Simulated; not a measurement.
# The crystal structure of TlSbSe₂

TlSbSe₂ in the orthorhombic space group Amm2, with a = 4.198 Å, b = 4.176 Å and c = 12.533 Å. This is the relaxed structure, by PBEsol.

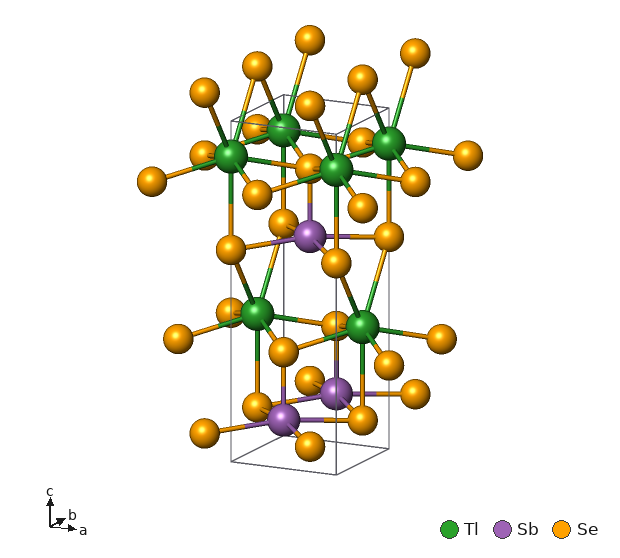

The frame is the conventional cell. Atoms beyond the cell are drawn where they complete the neighbours of those inside.

Each Tl has seven Se neighbours, four at 3.04 Å and three at 3.43–3.52 Å. Each Sb has five Se neighbours, one at 2.49 Å and four at 2.97 Å, at the corners of a distorted square pyramid. The SbSe₅ square pyramids share edges and corners with one another. Taken together, the bonds run through the whole crystal in three dimensions.

With 2 formula units in a cell of 219.7 Å³ the density is 7.32 g/cm³. Whether TlSbSe₂ takes this structure at room conditions isn't tested here.

Measured cost: 17 s on 2 threads of AMD EPYC 9R45 (Zen 5), shared host (cell relaxation, PBEsol, TlSbSe2, 4 atoms, k-mesh 8×10×10, cutoff 420 eV).
